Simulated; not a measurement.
## Geometry relaxation, with input and output: CH$_{5}$ClGaN (part 1 of 2)

CH$_{5}$ClGaN, computed with RKS PBE0-D4/def2-TZVP.

The geometry is a transition state displaced along its imaginary mode. The reaction was set up to form N2–H4 and to break Ga1–N2 and C3–H4 (atoms counted from 1 in the order of the input); sticks are drawn by distance alone. Figures and captions count atoms from 1; the log counts them from 0 in places.

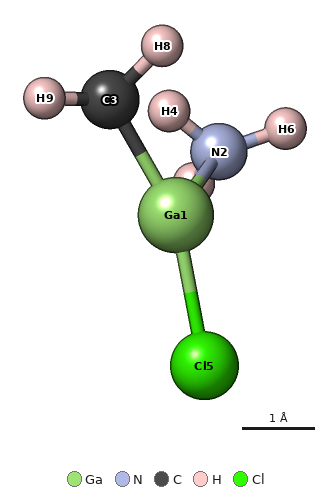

Figure 1. The input geometry (ball-and-stick view, seen at a tilt; atoms are numbered from 1 in the order of the input). Sticks mark near contacts. Bond lengths as drawn: Cl–Ga 2.15 Å, C–Ga 1.87 Å, C–H 1.09 to 1.11 Å, Ga–N 2.13 Å and H–N 0.95 to 1.02 Å.

## The input
```yaml
crystal:
  periodic: [false, false, false]
  atoms:
    - {symbol: Ga, position_ang: [-0.540850, 0.726242, 0.662820]}
    - {symbol: N, position_ang: [1.251370, -0.204494, -0.028891]}
    - {symbol: C, position_ang: [-1.278334, -0.372617, -0.664751]}
    - {symbol: H, position_ang: [0.558018, -0.714316, -0.442207]}
    - {symbol: Cl, position_ang: [-0.217888, 1.669066, 2.572850]}
    - {symbol: H, position_ang: [1.960329, 0.282527, -0.549593]}
    - {symbol: H, position_ang: [1.705296, -0.832512, 0.629908]}
    - {symbol: H, position_ang: [-1.130501, 0.155440, -1.635439]}
    - {symbol: H, position_ang: [-2.307341, -0.709436, -0.544696]}
basis:
  gaussian: {orbitals: def2-TZVP}
hamiltonian: {xc: pbe0, dispersion: d4}
relax: {f_tol: 0.005, max_steps: 200}
```

Run on 4 threads of Arm Neoverse N1, 23 GiB of memory available, shared host.

Command:
```bash
dft run in.yaml --threads 4 --pin off --events-out ev --progress --plain --max-ram 9574MiB
```

## Log
```
Functional definition: PBE0
  name "PBE0"
  cite "Adamo & Barone, J. Chem. Phys. 110, 6158 (1999) doi:10.1063/1.478522"
  cite "Perdew, Burke & Ernzerhof, Phys. Rev. Lett. 77, 3865 (1996) doi:10.1103/PhysRevLett.77.3865"
  parent pbe
  parameter a = 0.25
  parameter kappa = 0.804
  parameter beta = 0.06672455060314922
  exchange = (1 - a)*pbe_x(kappa = kappa, mu = beta*pi^2/3) + a*exact_x
  correlation = pbe_c(beta = beta)
1236 factors; their error is unknown
mean field evaluation 1: about -67481.4115 eV, gradient 8.2e1 eV
mean field evaluation 2: about -67439.4721 eV, gradient 1.3e2 eV
mean field evaluation 4: about -67495.5279 eV, gradient 1.3e1 eV
mean field evaluation 8: about -67495.8835 eV, gradient 2.9e-1 eV
mean field evaluation 16: about -67496.1031 eV, gradient 8.8e-4 eV
mean field -67496.10308640 eV, -2480.4360379234 hartree, gradient 5.0e-5 eV, S^2 0.000000; 0 other end points of the search recorded, 0 dependent functions left out
the calculation of the forces begins
reference -67496.10311681 eV, -2480.4360390408 hartree; 33, 33 occupied and 144, 144 virtual orbitals, 1236 factors
relax step   1: F+E_penalty+E_count = -67496.26436351 eV  Δ(F+E_penalty+E_count) = +0.000e0 eV  max|allowed force component| = 3.553e0 eV/Å  Δτ_max = 0.0000 Å  (32 SCF iters, accepted)
these checks for a lower state are left out or cut short: starts, cluster_reference, orbital_swaps, neighbouring_geometries, increment
1236 factors; their error is unknown
mean field -67496.53400967 eV, -2480.4518740615 hartree, gradient 1.5e-5 eV, S^2 0.000000; 0 other end points of the search recorded, 0 dependent functions left out
[... from here on the field's lines of each further geometry are left out, up to the last ...]
relax step   2: F+E_penalty+E_count = -67496.69446505 eV  Δ(F+E_penalty+E_count) = -4.301e-1 eV  max|allowed force component| = 1.070e0 eV/Å  Δτ_max = 0.1950 Å  (32 SCF iters, accepted)
relax step   3: F+E_penalty+E_count = -67496.82136190 eV  Δ(F+E_penalty+E_count) = -1.269e-1 eV  max|allowed force component| = 9.114e-1 eV/Å  Δτ_max = 0.1949 Å  (32 SCF iters, accepted)
relax step   4: F+E_penalty+E_count = -67496.94866185 eV  Δ(F+E_penalty+E_count) = -1.273e-1 eV  max|allowed force component| = 5.991e-1 eV/Å  Δτ_max = 0.2000 Å  (32 SCF iters, accepted)
relax step   5: F+E_penalty+E_count = -67497.03931147 eV  Δ(F+E_penalty+E_count) = -9.065e-2 eV  max|allowed force component| = 6.609e-1 eV/Å  Δτ_max = 0.1934 Å  (32 SCF iters, accepted)
relax step   6: F+E_penalty+E_count = -67497.08234430 eV  Δ(F+E_penalty+E_count) = -4.303e-2 eV  max|allowed force component| = 3.130e-1 eV/Å  Δτ_max = 0.1987 Å  (37 SCF iters, accepted)
relax step   7: F+E_penalty+E_count = -67497.09430735 eV  Δ(F+E_penalty+E_count) = -1.196e-2 eV  max|allowed force component| = 1.320e-1 eV/Å  Δτ_max = 0.1379 Å  (32 SCF iters, accepted)
relax step   8: F+E_penalty+E_count = -67497.09927190 eV  Δ(F+E_penalty+E_count) = -4.965e-3 eV  max|allowed force component| = 3.765e-1 eV/Å  Δτ_max = 0.0654 Å  (32 SCF iters, accepted)
relax step   9: F+E_penalty+E_count = -67497.09960543 eV  Δ(F+E_penalty+E_count) = -3.335e-4 eV  max|allowed force component| = 3.099e-1 eV/Å  Δτ_max = 0.0307 Å  (32 SCF iters, accepted)
relax step  10: F+E_penalty+E_count = -67497.10249346 eV  Δ(F+E_penalty+E_count) = -2.888e-3 eV  max|allowed force component| = 1.242e-1 eV/Å  Δτ_max = 0.0507 Å  (32 SCF iters, accepted)
relax step  11: F+E_penalty+E_count = -67497.10360940 eV  Δ(F+E_penalty+E_count) = -1.116e-3 eV  max|allowed force component| = 2.589e-2 eV/Å  Δτ_max = 0.0326 Å  (32 SCF iters, accepted)
relax step  12: F+E_penalty+E_count = -67497.10388436 eV  Δ(F+E_penalty+E_count) = -2.750e-4 eV  max|allowed force component| = 5.047e-2 eV/Å  Δτ_max = 0.0327 Å  (33 SCF iters, accepted)
relax step  13: F+E_penalty+E_count = -67497.10411602 eV  Δ(F+E_penalty+E_count) = -2.317e-4 eV  max|allowed force component| = 2.238e-2 eV/Å  Δτ_max = 0.0128 Å  (33 SCF iters, accepted)
relax step  14: F+E_penalty+E_count = -67497.10422980 eV  Δ(F+E_penalty+E_count) = -1.138e-4 eV  max|allowed force component| = 1.331e-2 eV/Å  Δτ_max = 0.0195 Å  (32 SCF iters, accepted)
relax step  15: F+E_penalty+E_count = -67497.10433224 eV  Δ(F+E_penalty+E_count) = -1.024e-4 eV  max|allowed force component| = 2.124e-2 eV/Å  Δτ_max = 0.0242 Å  (32 SCF iters, accepted)
relax step  16: F+E_penalty+E_count = -67497.10437983 eV  Δ(F+E_penalty+E_count) = -4.759e-5 eV  max|allowed force component| = 2.385e-2 eV/Å  Δτ_max = 0.0202 Å  (32 SCF iters, accepted)
relax step  17: F+E_penalty+E_count = -67497.10441581 eV  Δ(F+E_penalty+E_count) = -3.598e-5 eV  max|allowed force component| = 1.681e-2 eV/Å  Δτ_max = 0.0059 Å  (33 SCF iters, accepted)
relax step  18: F+E_penalty+E_count = -67497.10445071 eV  Δ(F+E_penalty+E_count) = -3.490e-5 eV  max|allowed force component| = 3.526e-3 eV/Å  Δτ_max = 0.0128 Å  (33 SCF iters, accepted)
relax step  19: F+E_penalty+E_count = -67497.10445510 eV  Δ(F+E_penalty+E_count) = -4.387e-6 eV  max|allowed force component| = 2.052e-3 eV/Å  Δτ_max = 0.0087 Å  (33 SCF iters, accepted)
relax step  20: F+E_penalty+E_count = -67497.10444952 eV  Δ(F+E_penalty+E_count) = +5.574e-6 eV  max|allowed force component| = 3.984e-3 eV/Å  Δτ_max = 0.0122 Å  (33 SCF iters, accepted)
the calculation of the forces begins
reference -67496.94363705 eV, -2480.4669275901 hartree; 33, 33 occupied and 144, 144 virtual orbitals, 1236 factors
relax step  21: F+E_penalty+E_count = -67497.10445528 eV  Δ(F+E_penalty+E_count) = -5.759e-6 eV  max|allowed force component| = 2.054e-3 eV/Å  Δτ_max = 0.0068 Å  (34 SCF iters, accepted)
```

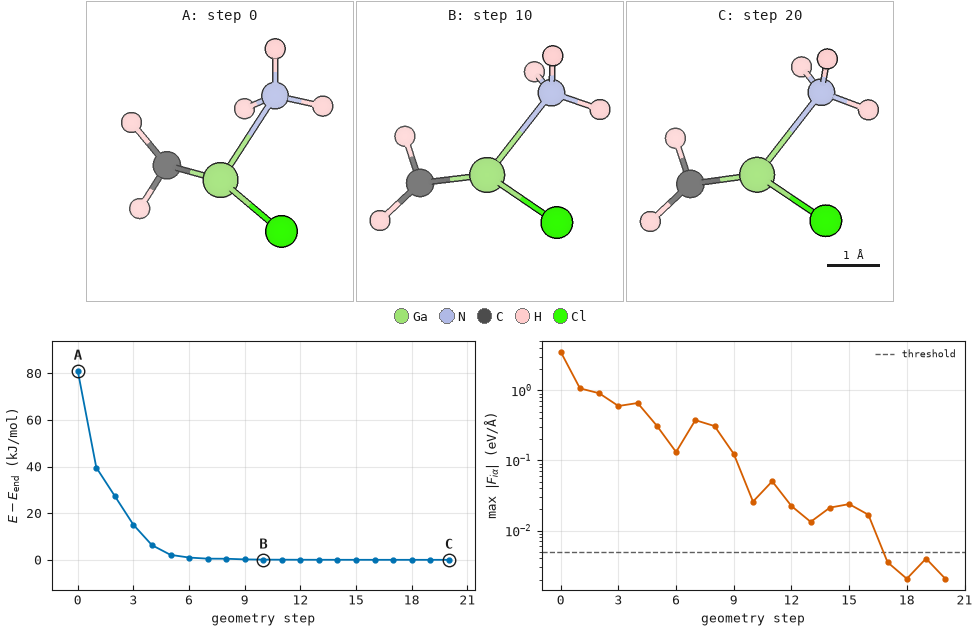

Figure 2. Frames of the relaxation (ball-and-stick view, seen at a tilt) above the curves, on which the letters mark them (the first geometry is step 0 here and step 1 in the log).

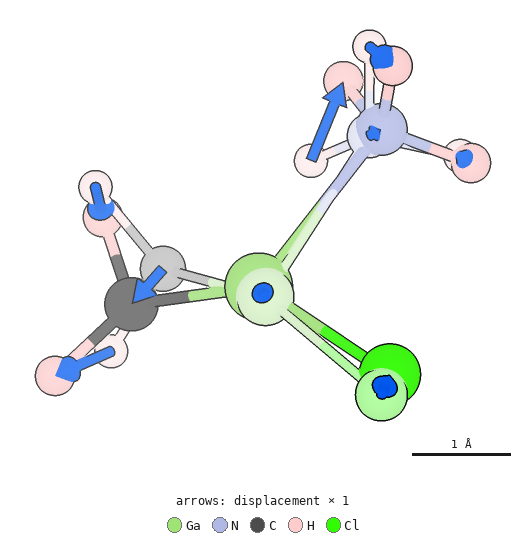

Figure 3. Start (faint) and end (solid) with the displacements as blue arrows, at true length (ball-and-stick view, seen at a tilt). The two geometries are laid on each other by the best rigid fit. The largest move after the best rigid fit is that of H4, 0.88 Å. By element the largest moves are H 0.88 Å, C 0.49 Å, Cl 0.39 Å, Ga 0.28 Å, N 0.16 Å. Among the contacts that change: Ga1–C3 1.875 → 1.805 Å, N2–H4 0.955 → 1.015 Å, C3–H8 1.115 → 1.087 Å, Ga1–N2 2.135 → 2.107 Å. Among the angles that change: Ga1–N2–H4 76.3° → 109.3°, N2–Ga1–C3 81.1° → 110.3°, N2–Ga1–Cl5 110.6° → 95.9°. Over 20 geometry steps the energy falls by 81.1 kJ/mol. The largest force component goes from 3.6 to 0.0021 eV/Å. (Atoms are counted from 1 in the order of the input.)

```
1236 factors; their error is unknown
mean field -67496.94360683 eV, -2480.4669264794 hartree, gradient 2.6e-5 eV, S^2 0.000000; 1 other end points of the search recorded, 0 dependent functions left out
the calculation of the forces begins
reference -67496.94363705 eV, -2480.4669275901 hartree; 33, 33 occupied and 144, 144 virtual orbitals, 1236 factors
Total energy: -67497.10448551 eV, -2480.4728386618 hartree
Atom 0 at    -0.547983     0.525499     0.468079 Å, force     0.001661    -0.001361     0.000626 eV/Å
Atom 1 at     1.395088    -0.161869     0.028683 Å, force     0.000667    -0.001845    -0.002054 eV/Å
Atom 2 at    -1.756122    -0.280088    -0.604238 Å, force    -0.000598    -0.000830    -0.000424 eV/Å
Atom 3 at     1.363085    -0.757761    -0.792278 Å, force     0.000859     0.001014     0.001052 eV/Å
Atom 4 at    -0.049030     1.399406     2.375255 Å, force    -0.000933     0.001976     0.001260 eV/Å
Atom 5 at     2.046796     0.596346    -0.141917 Å, force    -0.001104    -0.000910     0.000078 eV/Å
Atom 6 at     1.753000    -0.703990     0.808678 Å, force    -0.000549     0.000725    -0.000421 eV/Å
Atom 7 at    -1.404339    -0.625801    -1.573034 Å, force    -0.000483     0.001531    -0.000142 eV/Å
Atom 8 at    -2.800396     0.008159    -0.569227 Å, force     0.000481    -0.000299     0.000025 eV/Å
Dipole moment:     1.200851    -0.243232    -0.329471 e Å
```

## Trajectory as extended XYZ (Å, eV, eV/Å), 21 frames, from step=1 to step=21
```
9
Properties=species:S:1:pos:R:3:forces:R:3 step=1 energy=-67496.26436
Ga   -0.5409    0.7262    0.6628   -0.3308  -0.0055   0.0133
N     1.2514   -0.2045   -0.0289    3.5532   2.0622   3.2504
C    -1.2783   -0.3726   -0.6648   -0.7592   0.1499  -0.0574
H     0.5580   -0.7143   -0.4422   -2.4200  -2.1755  -2.8737
Cl   -0.2179    1.6691    2.5728    0.0759  -0.1676  -0.1426
H     1.9603    0.2825   -0.5496   -0.0123  -0.0796  -0.4901
H     1.7053   -0.8325    0.6299    0.0944   0.2968   0.0757
H    -1.1305    0.1554   -1.6354   -0.0015  -0.4419   0.3516
H    -2.3073   -0.7094   -0.5447   -0.1997   0.3612  -0.1273
9
Properties=species:S:1:pos:R:3:forces:R:3 step=2 energy=-67496.69446
Ga   -0.5599    0.6898    0.6479   -0.2016  -0.1591  -0.1697
N     1.3104   -0.1740   -0.0068    0.1746   0.2839   1.0701
C    -1.3822   -0.3965   -0.6388   -0.2187   0.3459   0.0030
H     0.6302   -0.7305   -0.5297    0.1455  -0.3494  -0.8171
Cl   -0.1989    1.6218    2.5507    0.0460  -0.1267  -0.0560
H     2.0295    0.3255   -0.5056   -0.0347  -0.0291  -0.3474
H     1.7491   -0.7934    0.6670   -0.0047   0.1487   0.0322
H    -1.1187    0.0452   -1.6283   -0.1236  -0.3915   0.3749
H    -2.4594   -0.5880   -0.5564    0.2173   0.2774  -0.0902
9
Properties=species:S:1:pos:R:3:forces:R:3 step=3 energy=-67496.82136
Ga   -0.5797    0.6679    0.6488   -0.0382  -0.2521  -0.3639
N     1.3092   -0.1530   -0.0112   -0.6800  -0.5545  -0.0492
C    -1.4464   -0.4114   -0.5981   -0.5764   0.5224  -0.3163
H     0.7308   -0.7907   -0.6205    0.9114   0.6594   0.4180
Cl   -0.1751    1.5632    2.5567    0.0359  -0.0930  -0.0122
H     2.0231    0.3815   -0.4873   -0.0620  -0.0484  -0.2154
H     1.7548   -0.7249    0.6991   -0.0186   0.0495  -0.0391
H    -1.0559   -0.1099   -1.6117   -0.3746  -0.3551   0.7214
H    -2.5607   -0.4226   -0.5758    0.8025   0.0718  -0.1434
9
Properties=species:S:1:pos:R:3:forces:R:3 step=4 energy=-67496.94866
Ga   -0.5644    0.6275    0.5819   -0.1907  -0.1686  -0.2702
N     1.3676   -0.1485    0.0098   -0.5924  -0.5491  -0.0550
C    -1.5671   -0.3920   -0.5924   -0.1329   0.4601  -0.3915
H     0.9250   -0.8378   -0.6280    0.5991   0.5298   0.2601
Cl   -0.1822    1.4830    2.5104    0.0949  -0.0437   0.0997
H     2.0706    0.4223   -0.4412   -0.0822  -0.0142  -0.1849
H     1.8179   -0.6691    0.7569   -0.0678   0.0754  -0.0103
H    -1.2013   -0.1905   -1.6248   -0.0895  -0.3076   0.4440
H    -2.6659   -0.2949   -0.5725    0.4614   0.0179   0.1081
9
Properties=species:S:1:pos:R:3:forces:R:3 step=5 energy=-67497.03931
Ga   -0.5741    0.6223    0.5510    0.0184  -0.1331  -0.1085
N     1.3575   -0.1416    0.0073   -0.1890  -0.4061  -0.0751
C    -1.6378   -0.3579   -0.5742    0.1572   0.2526  -0.6418
H     1.0570   -0.8564   -0.6687    0.2947   0.4166   0.2364
Cl   -0.1369    1.3992    2.5095    0.0408  -0.0214   0.0034
H     2.0437    0.4816   -0.4051   -0.1146  -0.0421  -0.0742
H     1.8064   -0.6229    0.7826   -0.0769   0.0781  -0.0297
H    -1.2070   -0.3829   -1.6051   -0.2903  -0.0891   0.6609
H    -2.7088   -0.1416   -0.5973    0.1597  -0.0556   0.0286
```
